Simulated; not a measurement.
## A series of single points on Cr

System: Cr (Cmcm, 2 atoms in the cell).
Method: Kohn-Sham DFT of a periodic cell, PBEsol, all-electron LAPW, scalar-relativistic, spin-polarised.

The 7 runs differ only in the geometry, by an even scaling of the cell at fixed fractional positions. The structure derives from a Materials Project entry.

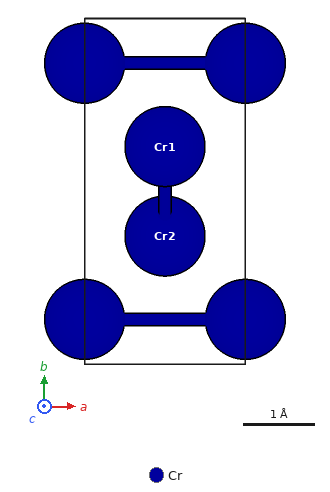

Figure 1. The structure of run 4 (ball-and-stick view of the cell 2 times as large as that of the calculation, set on its symmetry axes, along the c axis; atoms are numbered from 1 in the order of the input).

## Input of run 4
```yaml
crystal:
  lattice:
    - [1.147050505, -2.46702512, 0.0]
    - [1.147050505, 2.46702512, 0.0]
    - [0.0, 0.0, 4.06431074]
  atoms:
    - { symbol: Cr, position: [0.87053258, 0.12946742, 0.75], spin: 3.0 }
    - { symbol: Cr, position: [0.12946742, 0.87053258, 0.25], spin: 3.0 }
kpoints:
  mp_grid: { grid: [13, 13, 7] }
scf:
  occupations: { method: fermi_dirac, width: 0.05 }
hamiltonian:
  xc: pbesol
  pseudopotentials: { kind: all_electron, lapw: { basis_error: 0.0005 } }
magnetization:
  spin_polarized: true
output:
  forces: true
  stress: true
  eigenvalues: true
```

Command:
```bash
dft run input.yaml --threads 2 --pin off --max-ram 6144MiB --backend cpu --events-out ev --progress --plain --runs-dir out
```

Run 2 differs from it as follows:
```diff
-    - [1.147050505, -2.46702512, 0.0]
-    - [1.147050505, 2.46702512, 0.0]
-    - [0.0, 0.0, 4.06431074]
+    - [1.1315479221, -2.4336828554, 0.0]
+    - [1.1315479221, 2.4336828554, 0.0]
+    - [0.0, 0.0, 4.0093808883]
```

## Results, with one run withheld

| run | volume per atom (Å³) | free energy per atom, from the lowest run given (meV) | pressure (GPa) |
| --- | --- | --- | --- |
| 1 | 10.811 | 28.33 | 15.94 |
| 2 | 11.041 | ? | ? |
| 3 | 11.271 | 1.10 | 3.47 |
| 4 | 11.501 | 0.00 | −1.85 |
| 5 | 11.731 | 6.16 | −6.64 |
| 6 | 11.961 | 18.85 | −10.96 |
| 7 | 12.191 | 37.43 | −14.86 |

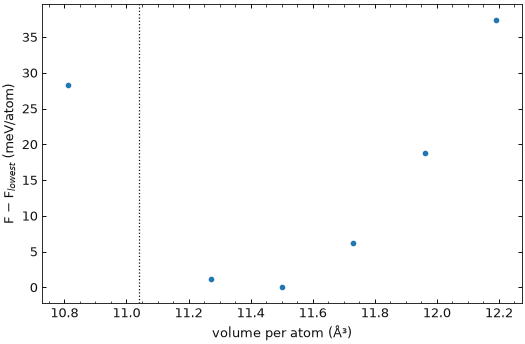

Figure 2. Free energy per atom of the runs given; the dotted line marks run 2.

Fit the runs given and predict run 2.

A cubic polynomial in V^(−2/3) (the Birch–Murnaghan form), fitted to the 6 runs given, misses them by under 0.01 meV per atom. With x = V^(−2/3) − 0.19557 Å⁻², it reads F = 0.967 − 1759.2 x + 5.35e+05 x² + 2.4747e+05 x³ (meV per atom). At run 2 it gives 10.24 meV per atom, and the run itself gives 10.25. The slope of the fit gives a pressure −dF/dV of 9.38 GPa there, and the run prints 9.38 GPa. The fit has its minimum at 11.418 Å³ per atom, where V d²F/dV² gives 260 GPa. Cell shape and fractional positions are held, so this is the stiffness under even scaling; the relaxed bulk modulus wasn't computed.

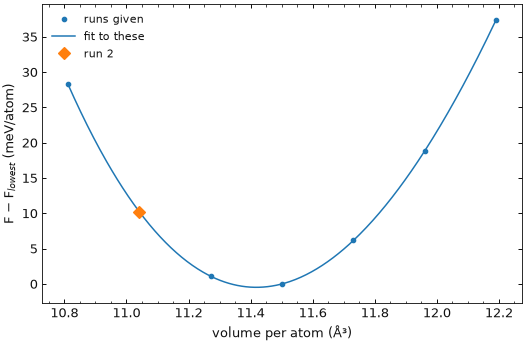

Figure 3. The fit and the withheld run.

## Output, shortened to warnings, some set-up lines, iterations and results (run 2)
```
WARN: the starting moments were not kept: the SCF closed with an absolute magnetisation of 6.2e-7 μB, where they sum to 6 μB in size (2 sites). That is at most 0.1 of that sum. Measured as dr2_m measures the in/out step, that magnetisation stands 3.8e-14 eV from none, at or under the dr2_threshold of 1.0e-7 eV: it is no larger than a step whose dr2_m would equal this threshold. The system may …
Basis set: ecut = 396.7329486630012 eV, 401 PW (Γ), FFT grids on a1+a2, a2, a3, exchange–correlation at level 2
Symmetry: 8 space group operations
k-points: 196 of 1183
Initial density: superposition of atomic densities (chi_scale 0.1, normalization cell)
[...]
SCF iter   1: F=—  HF=-57133.719120 eV  |F-HF|=—  |Δ(HF+E_count)|=         —  Δρ=1.55e-1 (↑1.55e-1 ↓1.14e-1)  dr2=8.94e-1  dr2_m=3.37e0  M=1.139 μB ∫|m|=1.140 μB  β_m=0.30  …
SCF iter   2: F=—  HF=-57133.411180 eV  |F-HF|=—  |Δ(HF+E_count)|=   3.08e-1  Δρ=1.06e-1 (↑1.06e-1 ↓8.42e-2)  dr2=3.00e-1  dr2_m=1.75e0  M=1.015 μB ∫|m|=1.015 μB  β_m=0.60  …
SCF iter   3: F=—  HF=-57134.052457 eV  |F-HF|=—  |Δ(HF+E_count)|=   6.41e-1  Δρ=3.86e-2 (↑3.86e-2 ↓2.22e-2)  dr2=2.43e-1  dr2_m=1.19e-1  M=0.352 μB ∫|m|=0.353 μB  β_m=0.55  …
SCF iter   4: F=—  HF=-57133.827540 eV  |F-HF|=—  |Δ(HF+E_count)|=         —  Δρ=6.81e-3 (↑6.81e-3 ↓4.59e-3)  dr2=5.94e-3  dr2_m=5.26e-3  M=0.128 μB ∫|m|=0.132 μB  β_m=0.76  …
SCF iter   5: F=—  HF=-57133.828913 eV  |F-HF|=—  |Δ(HF+E_count)|=   1.37e-3  Δρ=9.20e-4 (↑8.76e-4 ↓9.20e-4)  dr2=2.85e-5  dr2_m=1.30e-4  M=0.027 μB ∫|m|=0.033 μB  β_m=0.88  …
SCF iter   6: F=—  HF=-57133.830106 eV  |F-HF|=—  |Δ(HF+E_count)|=   1.19e-3  Δρ=3.15e-4 (↑1.88e-4 ↓3.15e-4)  dr2=8.18e-6  dr2_m=1.07e-5  M=0.006 μB ∫|m|=0.008 μB  β_m=0.94  …
SCF iter   7: F=—  HF=-57133.830158 eV  |F-HF|=—  |Δ(HF+E_count)|=   5.22e-5  Δρ=8.05e-5 (↑8.05e-5 ↓5.72e-5)  dr2=8.73e-7  dr2_m=7.93e-7  M=0.002 μB ∫|m|=0.002 μB  β_m=0.90  …
SCF iter   8: F=—  HF=-57133.830158 eV  |F-HF|=—  |Δ(HF+E_count)|=   2.46e-7  Δρ=1.95e-5 (↑1.95e-5 ↓1.93e-5)  dr2=1.66e-8  dr2_m=7.25e-8  M=0.000 μB ∫|m|=0.001 μB  β_m=0.95  …
SCF iter   9: F=—  HF=-57133.830158 eV  |F-HF|=—  |Δ(HF+E_count)|=   7.00e-8  Δρ=2.32e-6 (↑2.10e-6 ↓2.32e-6)  dr2=3.51e-9  dr2_m=2.65e-10  M=-0.000 μB ∫|m|=0.000 μB  β_m=0.84 …
SCF iter  10: F=—  HF=-57133.830158 eV  |F-HF|=—  |Δ(HF+E_count)|=   3.73e-9  Δρ=9.83e-7 (↑8.43e-7 ↓9.83e-7)  dr2=7.94e-11  dr2_m=1.48e-10  M=-0.000 μB ∫|m|=0.000 μB  …
SCF iter  11: F=—  HF=-57133.830158 eV  |F-HF|=—  |Δ(HF+E_count)|=  3.27e-10  Δρ=9.03e-8 (↑7.12e-8 ↓9.03e-8)  dr2=2.30e-12  dr2_m=5.97e-13  M=0.000 μB ∫|m|=0.000 μB  β_m=0.90 …
SCF iter  12: F=-57133.830158 eV  HF=-57133.830158 eV  |F-HF|=1.46e-11  |Δ(HF+E_count)|=  6.55e-11  Δρ=2.73e-8 (↑1.99e-8 ↓2.73e-8)  dr2=9.64e-14  dr2_m=8.76e-14  M=-0.000 μB …
SCF 1 converged in 12 iterations: F = -57133.830158 eV  dr2 = 9.64e-14
WARN: the starting moments were not kept: the SCF closed with an absolute magnetisation of 6.2e-7 μB, where they sum to 6 μB in size (2 sites). That is at most 0.1 of that sum. Measured as dr2_m measures the in/out step, that magnetisation stands 3.8e-14 eV from none, at or under the dr2_threshold …
SCF converged after 12 iterations
Magnetization: -0.0000 μB (20.0000 up, 20.0000 down)
Absolute magnetization: 0.0000 μB (∫|ρ↑−ρ↓|)
Spin contamination: 0.0000 ħ² per cell (⟨S²⟩ above its minimum at these occupations)
Per-site moments (μB) at R_I (Å): [(-1.7743263391878372e-7, 1.131547905238617), (-1.7743263391878372e-7, 1.131547905238617)]
Free energy (F): -57133.830158 eV
Harris-Foulkes:  -57133.830158 eV  (|F-HF|=1.46e-11)
Internal energy: -57133.807558 eV  (E = F + TS)
E sigma→0 (E₀):  -57133.818858 eV
Entropy (-TS):   -0.022600 eV (-11.300 meV/atom)
Fermi energy:    20.859478 eV
--- Per-component energies (eV) ---
  E_band       = -6692.667287
  E_kinetic    = 57795.934658
  E_xc         = -2599.323559
  E_electrostatic = -112330.418656  (all electrons and nuclei)
  E_smearing   = -0.022600  (= −TS)
  E_closure    = 0.000000  (closes the sum)
  E_atoms      = -57113.980463  (free atoms, spherical and without spin; not in F)
[...]
```

Warnings of the run: some starting moments were not kept.

Cost: 7 timed runs behind this (PBEsol single point; inputs of 2 atoms) took 1.8 to 2.4 min of wall time each (median 2.2 min), on 2 threads of Intel Xeon at 2.5 GHz (Skylake/Cascade Lake). The hosts were shared with other jobs. The program was a development build.
